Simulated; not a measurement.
**Geometry relaxation, with input and output: Zr3H2NO6 (part 1 of 3)**

Zr3H2NO6 (slab, 12 atoms in the cell), computed with DFT PBE, scalar-relativistic, plane waves, PAW, spin-polarised.

The structure derives from an entry of the Crystallography Open Database. The input holds or restrains some coordinates. Forces given for the steps count only the free coordinates. It belongs to a series of runs on one base structure; here: NH2 at a bridge Zr-O site, atoms relaxed.

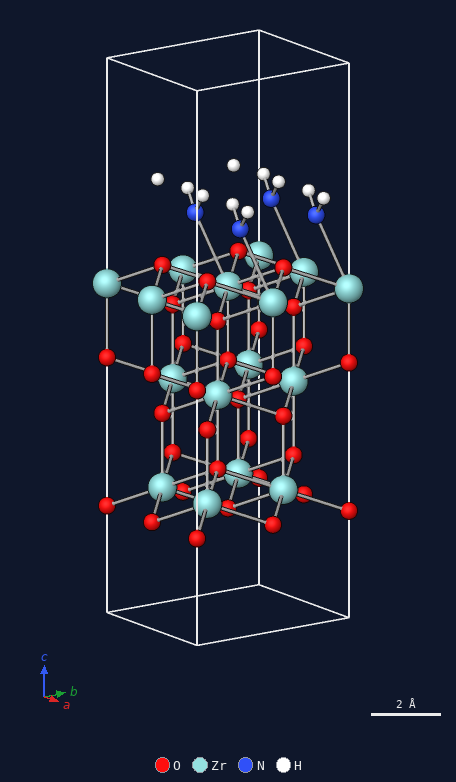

*The structure as given in the input (ball-and-stick view of the 2 × 2 repeat of the cell, with the vacuum cut short, seen slightly off an axis). An atom can appear more than once, as a periodic image.*

Input file
```yaml
crystal:
  lattice:
    - [3.58503138, 0.0, 0.0]
    - [-1.79251569, 3.10472825, 0.0]
    - [0.0, 0.0, 27.4317661885]
  atoms:
    - { symbol: O, position: [0.0, 0.0, 0.3280867859] }
    - { symbol: Zr, position: [0.66666667, 0.33333333, 0.3547635785] }
    - { symbol: O, position: [0.33333333, 0.66666667, 0.3814403711] }
    - { symbol: O, position: [0.66666667, 0.33333333, 0.434793947] }
    - { symbol: Zr, position: [0.33333333, 0.66666667, 0.4614707396] }
    - { symbol: O, position: [0.0, 0.0, 0.4881475322] }
    - { symbol: O, position: [0.33333333, 0.66666667, 0.5415011082] }
    - { symbol: Zr, position: [0.0, 0.0, 0.5681779008] }
    - { symbol: O, position: [0.66666667, 0.33333333, 0.5948546934] }
    - { symbol: "N", position: [0.833333335, 0.666666665, 0.6495358244], spin: 1.0 }
    - { symbol: H, position: [0.6206775921, 0.6934338125, 0.6719132141] }
    - { symbol: H, position: [0.0459890779, 0.6398995175, 0.6719132141] }
basis:
  ecutwfc: 600.0
  fft_grid_basis: typed
kpoints:
  mp_grid: { grid: [9, 9, 1] }
hamiltonian:
  xc: pbe
  pseudopotentials: { kind: paw }
scf:
  occupations: { method: gaussian, width: 0.05 }
output:
  forces: true
  eigenvalues: true
  populations: true
efield:
  axis: 3
  dipole_correction: true
  ramp_width: 0.04
magnetization:
  spin_polarized: true
relax:
  adjacent_minimum: "off"
  f_tol: 0.04
  max_steps: 40
  constraints: [{ sites: [0, 1, 2, 3] }]
```

Run on 2 threads of Intel Xeon @ 2.50GHz (Skylake/Cascade Lake), 64 GiB of memory available, shared host.

Command:
```bash
dft run input.yaml --threads 2 --pin off --max-ram 4423MiB --backend cpu --events-out ev --progress --plain --runs-dir out
```

The program's output
```
Engine: dft, x86_64-unknown-linux-gnu
Pseudopotentials: kind: paw
Pseudopotential: O, paw, valence charge 6, recommended cutoff 420 eV (normal), O.paw
Pseudopotential: Zr, paw, valence charge 12, recommended cutoff 420 eV (normal), Zr.paw
Pseudopotential: N, paw, valence charge 5, recommended cutoff 420 eV (normal), N.paw
Pseudopotential: H, paw, valence charge 1, recommended cutoff 420 eV (normal), H.paw
Functional definition: PBE
  parameter kappa = 0.804
  parameter beta = 0.06672455060314922
  exchange = pbe_x(kappa = kappa, mu = beta*pi^2/3)
  correlation = pbe_c(beta = beta)
Crystal: 12 atoms, lattice volume = 305.331 Å³
Basis set: ecut = 600 eV, 10111 PW (Γ), exchange–correlation on 60×60×450 points (8 copies of the dense FFT grid, shifted against one another)
Bands: 52, of which v1, the nominal top of the filled ones, is band 40 counted from 1 (39 counted from 0)
Symmetry: 1 space group operations
k-points: 41 of 81 (time reversal used)
Non-local potential: O, projectors of the file, l = 0: 2, l = 1: 2, l = 2: 1
Non-local potential: Zr, projectors of the file, l = 0: 3, l = 1: 2, l = 2: 2, l = 3: 2
Non-local potential: N, projectors of the file, l = 0: 2, l = 1: 2, l = 2: 1
Non-local potential: H, projectors of the file, l = 0: 2, l = 1: 1
PAW form: soft (Blöchl's): semilocal exchange-correlation on the pseudo side does not see the compensation charge
PAW one-centre angular grid: O, 110 points (default); XC on 64 Gauss nodes
PAW one-centre angular grid: Zr, 590 points (default); XC on 64 Gauss nodes
PAW one-centre angular grid: N, 110 points (default); XC on 64 Gauss nodes
PAW one-centre angular grid: H, 110 points (default); XC on 64 Gauss nodes
Initial density: superposition of atomic densities (neutral atoms: chi_scale 0, normalization atom)
Starting moments: Σ|m| = 1 μB on 1 of 12 sites
Initial wavefunctions: pseudopotential atomic-orbital guess
Functional: x = pbe(κ = 0.804, μ = 0.2195149727645171), c = pbe(β = 0.06672455060314922)
SCF iter   1: F=—  HF=-16392.260886 eV  |F-HF|=—  |Δ(HF+E_count)|=         —  Δρ=6.28e-2 (↑6.17e-2 ↓6.28e-2)  dr2=5.17e1  dr2_m=3.58e-1  M=1.000 μB ∫|m|=1.024 μB  β_m=1.00  ethr=3.10e-3  p=0.000 e·Å  D=8.03e-9 V/Å  ΔV_dip=-0.00 eV  dr2_dipole=2.09e-1  V_vac-E_F(+/−)=6.09/6.09 eV  ⟨swp⟩=8.1  Hψ=20152  notcnv=0  defer=19
Mixer restart at iter 1: flushing history
efield: sawtooth ramp at fractional position 0.9800 (placed from the atoms, in the widest stretch of the axis that holds none; the zero of the levels goes with the place), width 0.0400; the density the first Hamiltonian is built on has a dipole p = 0.000 e·Å; the dipole correction subtracts the counter field D = 8.03e-9 V/Å, which shifts the + side's vacuum level by -0.00 eV against the − side's; the planar-averaged density in the ramp window peaks in size at 2.1e-7 e/Å³
preconditioner: auto → Resta (q_TF=auto, 2.178 Å⁻¹)  ε∞=2.3  [insulator: Δε(μ)=0.649 eV  Ē_g=13.947 eV  σ=0.050 eV  W_gap=1.00  n_scr=60 (ndim 8)  ℏωp=15.8 eV  f_vac=0.556  D(μ)=0.00/eV (n_scr^D=0)  ε∞_Penn≈2.3  vacuum switching on, ρ_ref=1.4e-2 e/Å³]
spin=Collinear: Resta preconditioning applied to the charge; magnetization (m = ρ↑ − ρ↓) channel mixes plain (no charge-response kernel on spin).
SCF iter   2: F=—  HF=-16382.731728 eV  |F-HF|=—  |Δ(HF+E_count)|=    9.53e0  Δρ=2.08e-2 (↑1.99e-2 ↓2.08e-2)  dr2=5.80e0  dr2_m=3.11e-2  M=1.000 μB ∫|m|=1.040 μB  β_m=1.00  ethr=3.10e-3  p=0.118 e·Å  D=7.01e-2 V/Å  ΔV_dip=-1.92 eV  dr2_dipole=1.10e-3  V_vac-E_F(+/−)=4.11/6.03 eV  ⟨swp⟩=3.4  Hψ=10215  notcnv=0  defer=434  κ⁻¹=1.0e0(r=1)
SCF iter   3: F=—  HF=-16383.250897 eV  |F-HF|=—  |Δ(HF+E_count)|=   5.19e-1  Δρ=1.45e-2 (↑1.35e-2 ↓1.45e-2)  dr2=1.28e0  dr2_m=1.50e-2  M=1.000 μB ∫|m|=1.044 μB  β_m=1.00  ethr=3.10e-3  p=0.127 e·Å  D=7.51e-2 V/Å  ΔV_dip=-2.06 eV  dr2_dipole=1.12e-2  V_vac-E_F(+/−)=3.31/5.37 eV  ⟨swp⟩=2.7  Hψ=7631  notcnv=0  defer=424  κ⁻¹=1.2e-2(r=2)
SCF iter   4: F=—  HF=-16383.952475 eV  |F-HF|=—  |Δ(HF+E_count)|=   7.02e-1  Δρ=5.43e-3 (↑5.43e-3 ↓5.38e-3)  dr2=3.50e-1  dr2_m=2.55e-3  M=1.000 μB ∫|m|=1.041 μB  β_m=0.30  ethr=1.62e-3  p=0.066 e·Å  D=3.93e-2 V/Å  ΔV_dip=-1.08 eV  dr2_dipole=1.80e-4  V_vac-E_F(+/−)=3.50/4.58 eV  ⟨swp⟩=3.3  Hψ=7203  notcnv=0  defer=401
density mixer auto → msr1: gapped (density of states about μ 0.12 of a free-electron gas's, 60 screened modes)
SCF iter   5: F=—  HF=-16384.056053 eV  |F-HF|=—  |Δ(HF+E_count)|=   1.04e-1  Δρ=2.61e-3 (↑2.57e-3 ↓2.61e-3)  dr2=4.89e-2  dr2_m=3.64e-3  M=1.000 μB ∫|m|=1.046 μB  β_m=0.51  ethr=4.44e-4  p=0.056 e·Å  D=3.32e-2 V/Å  ΔV_dip=-0.91 eV  dr2_dipole=1.45e-6  V_vac-E_F(+/−)=3.20/4.11 eV  ⟨swp⟩=3.8  Hψ=7748  notcnv=0  defer=377
SCF iter   6: F=—  HF=-16384.065675 eV  |F-HF|=—  |Δ(HF+E_count)|=         —  Δρ=9.69e-4 (↑8.16e-4 ↓9.69e-4)  dr2=9.30e-3  dr2_m=6.59e-4  M=1.000 μB ∫|m|=1.047 μB  β_m=0.51  ethr=6.20e-5  p=0.062 e·Å  D=3.66e-2 V/Å  ΔV_dip=-1.00 eV  dr2_dipole=3.06e-4  V_vac-E_F(+/−)=3.10/4.10 eV  ⟨swp⟩=2.4  Hψ=6953  notcnv=0  defer=374
SCF iter   7: F=—  HF=-16384.066747 eV  |F-HF|=—  |Δ(HF+E_count)|=   1.07e-3  Δρ=4.77e-4 (↑3.13e-4 ↓4.77e-4)  dr2=1.19e-3  dr2_m=2.13e-4  M=1.000 μB ∫|m|=1.048 μB  β_m=0.59  ethr=1.18e-5  p=0.069 e·Å  D=4.08e-2 V/Å  ΔV_dip=-1.12 eV  dr2_dipole=1.66e-5  V_vac-E_F(+/−)=2.97/4.09 eV  ⟨swp⟩=2.1  Hψ=6539  notcnv=0  defer=374
SCF iter   8: F=—  HF=-16384.067142 eV  |F-HF|=—  |Δ(HF+E_count)|=   3.95e-4  Δρ=2.18e-4 (↑1.76e-4 ↓2.18e-4)  dr2=2.90e-4  dr2_m=4.84e-5  M=1.000 μB ∫|m|=1.048 μB  β_m=0.61  ethr=1.51e-6  p=0.070 e·Å  D=4.16e-2 V/Å  ΔV_dip=-1.14 eV  dr2_dipole=1.26e-5  V_vac-E_F(+/−)=2.93/4.07 eV  ⟨swp⟩=2.0  Hψ=6377  notcnv=0  defer=374
SCF iter   9: F=—  HF=-16384.067307 eV  |F-HF|=—  |Δ(HF+E_count)|=   1.65e-4  Δρ=5.42e-5 (↑4.73e-5 ↓5.42e-5)  dr2=2.88e-5  dr2_m=2.14e-6  M=1.000 μB ∫|m|=1.048 μB  β_m=0.69  ethr=3.67e-7  p=0.072 e·Å  D=4.25e-2 V/Å  ΔV_dip=-1.16 eV  dr2_dipole=1.15e-7  V_vac-E_F(+/−)=2.91/4.08 eV  ⟨swp⟩=2.0  Hψ=6241  notcnv=0  defer=374
iter 10 did not close the SCF: its close was put off for a magnetic moment that had not settled (scf_convergence_deferred on its scf_iter line)
SCF iter  10: F=-16384.067312 eV  HF=-16384.067321 eV  |F-HF|=8.81e-6  |Δ(HF+E_count)|=   1.42e-5  Δρ=3.73e-5 (↑2.75e-5 ↓3.73e-5)  dr2=1.20e-5  dr2_m=8.76e-7  M=1.000 μB ∫|m|=1.048 μB  β_m=0.72  ethr=3.65e-8  p=0.071 e·Å  D=4.22e-2 V/Å  ΔV_dip=-1.16 eV  dr2_dipole=3.44e-7  V_vac-E_F(+/−)=2.91/4.07 eV  ⟨swp⟩=19.5  Hψ=27243  notcnv=0
SCF iter  11: F=-16384.067318 eV  HF=-16384.067320 eV  |F-HF|=1.77e-6  |Δ(HF+E_count)|=   8.07e-7  Δρ=1.52e-5 (↑1.23e-5 ↓1.52e-5)  dr2=2.38e-6  dr2_m=1.64e-7  M=1.000 μB ∫|m|=1.048 μB  ethr=1.52e-8  p=0.071 e·Å  D=4.23e-2 V/Å  ΔV_dip=-1.16 eV  dr2_dipole=1.78e-12  V_vac-E_F(+/−)=2.92/4.07 eV  ⟨swp⟩=6.3  Hψ=14506  notcnv=0
SCF 1 converged in 11 iterations: F = -16384.067318 eV  dr2 = 2.38e-6
  greatest PAW one-centre occupation: 0.995 electrons in one spin orbital (limit 2), on the Zr atom at site 7 (counted from 0), in its partial waves of l = 0
relax step   1: F+E_penalty+E_count = -16384.06731840 eV  Δ(F+E_penalty+E_count) = +0.000e0 eV  max|allowed force component| = 3.194e0 eV/Å  Δτ_max = 0.0000 Å  (11 SCF iters, dr2 threshold 4.00e-5 eV, accepted)
Initial density: handed on by an earlier stage of this run
Starting moments: Σ|m| = 1 μB on 1 of 12 sites; this step starts from the density that it was given
Initial wavefunctions: those handed on with the density
iter 1 solved again at ethr=2.99e-4 eV; its pass at ethr=3.10e-3 eV (dr2=2.36e-1 eV) is discarded
SCF iter   1: F=—  HF=-16384.562485 eV  |F-HF|=—  |Δ(HF+E_count)|=         —  Δρ=9.48e-3 (↑5.88e-3 ↓9.48e-3)  dr2=2.22e-1  dr2_m=1.10e-1  M=1.000 μB ∫|m|=1.060 μB  β_m=1.00  ethr=2.99e-4  p=0.071 e·Å  D=4.23e-2 V/Å  ΔV_dip=-1.16 eV  dr2_dipole=5.32e-3  V_vac-E_F(+/−)=3.39/4.55 eV  ⟨swp⟩=1.4  Hψ=14733  notcnv=0  defer=368
efield: sawtooth ramp at fractional position 0.9800 (handed on by an earlier solve), width 0.0400; the density the first Hamiltonian is built on has a dipole p = 0.071 e·Å; the dipole correction subtracts the counter field D = 4.23e-2 V/Å, which shifts the + side's vacuum level by -1.16 eV against the − side's; the planar-averaged density in the ramp window peaks in size at 4.8e-7 e/Å³
preconditioner: auto → Resta (q_TF=auto, 2.178 Å⁻¹)  ε∞=2.3  [insulator: Δε(μ)=1.057 eV  Ē_g=16.154 eV  σ=0.050 eV  W_gap=1.00  n_scr=60 (ndim 8)  ℏωp=18.2 eV  f_vac=0.576  D(μ)=0.00/eV (n_scr^D=0)  ε∞_Penn≈2.3  vacuum switching on, ρ_ref=1.9e-2 e/Å³]
spin=Collinear: Resta preconditioning applied to the charge; magnetization (m = ρ↑ − ρ↓) channel mixes plain (no charge-response kernel on spin).
SCF iter   2: F=—  HF=-16384.676898 eV  |F-HF|=—  |Δ(HF+E_count)|=   1.14e-1  Δρ=3.33e-3 (↑2.78e-3 ↓3.33e-3)  dr2=7.02e-2  dr2_m=1.73e-3  M=1.000 μB ∫|m|=1.066 μB  β_m=1.00  ethr=2.81e-4  p=0.092 e·Å  D=5.45e-2 V/Å  ΔV_dip=-1.50 eV  dr2_dipole=6.44e-4  V_vac-E_F(+/−)=3.20/4.70 eV  ⟨swp⟩=2.6  Hψ=6746  notcnv=0  defer=378  κ⁻¹=1.0e0(r=1)
density mixer auto → broyden: gapped, where msr1 would fit the directions that read negative (density of states about μ 0.11 of a free-electron gas's, 60 screened modes)
SCF iter   3: F=—  HF=-16384.668451 eV  |F-HF|=—  |Δ(HF+E_count)|=   8.45e-3  Δρ=1.69e-3 (↑1.69e-3 ↓1.58e-3)  dr2=1.71e-2  dr2_m=2.19e-4  M=1.000 μB ∫|m|=1.069 μB  β_m=1.00  ethr=8.88e-5  p=0.103 e·Å  D=6.10e-2 V/Å  ΔV_dip=-1.67 eV  dr2_dipole=5.70e-6  V_vac-E_F(+/−)=3.07/4.74 eV  ⟨swp⟩=2.5  Hψ=7128  notcnv=0  defer=345  κ⁻¹=5.9e-2(r=2)
SCF iter   4: F=—  HF=-16384.666875 eV  |F-HF|=—  |Δ(HF+E_count)|=   1.58e-3  Δρ=5.77e-4 (↑5.77e-4 ↓5.60e-4)  dr2=1.76e-3  dr2_m=1.72e-5  M=1.000 μB ∫|m|=1.068 μB  β_m=1.00  ethr=2.16e-5  p=0.106 e·Å  D=6.30e-2 V/Å  ΔV_dip=-1.73 eV  dr2_dipole=1.56e-5  V_vac-E_F(+/−)=3.01/4.74 eV  ⟨swp⟩=2.1  Hψ=6323  notcnv=0  defer=345  κ⁻¹=5.5e-3(r=3)
SCF iter   5: F=—  HF=-16384.667275 eV  |F-HF|=—  |Δ(HF+E_count)|=   4.00e-4  Δρ=2.59e-4 (↑2.34e-4 ↓2.59e-4)  dr2=3.03e-4  dr2_m=1.41e-5  M=1.000 μB ∫|m|=1.067 μB  β_m=1.00  ethr=2.22e-6  p=0.105 e·Å  D=6.20e-2 V/Å  ΔV_dip=-1.70 eV  dr2_dipole=2.42e-6  V_vac-E_F(+/−)=3.02/4.72 eV  ⟨swp⟩=2.0  Hψ=6003  notcnv=0  defer=345  κ⁻¹=7.1e-4(r=4)
SCF iter   6: F=—  HF=-16384.667436 eV  |F-HF|=—  |Δ(HF+E_count)|=   1.61e-4  Δρ=1.27e-4 (↑1.20e-4 ↓1.27e-4)  dr2=8.24e-5  dr2_m=3.64e-7  M=1.000 μB ∫|m|=1.067 μB  β_m=1.00  ethr=3.84e-7  p=0.105 e·Å  D=6.24e-2 V/Å  ΔV_dip=-1.71 eV  dr2_dipole=2.23e-9  V_vac-E_F(+/−)=3.01/4.72 eV  ⟨swp⟩=2.0  Hψ=5966  notcnv=0  defer=345  κ⁻¹=2.8e-4(r=5)
SCF iter   7: F=-16384.667475 eV  HF=-16384.667473 eV  |F-HF|=1.74e-6  |Δ(HF+E_count)|=   3.74e-5  Δρ=4.47e-5 (↑3.74e-5 ↓4.47e-5)  dr2=9.74e-6  dr2_m=1.22e-6  M=1.000 μB ∫|m|=1.067 μB  ethr=1.04e-7  p=0.105 e·Å  D=6.24e-2 V/Å  ΔV_dip=-1.71 eV  dr2_dipole=3.80e-7  V_vac-E_F(+/−)=3.01/4.72 eV  ⟨swp⟩=16.1  Hψ=21897  notcnv=0
SCF 2 converged in 7 iterations: F = -16384.667475 eV  dr2 = 9.74e-6
[... from here on the iterations of each SCF are left out, up to the last one ...]
```

Time and hardware: the PBE relaxation behind this (12 atoms in its input) took 18 min of wall time on 2 threads of Intel Xeon Platinum 8259CL (Skylake/Cascade Lake). The machine was shared with other jobs. The program was a development build.
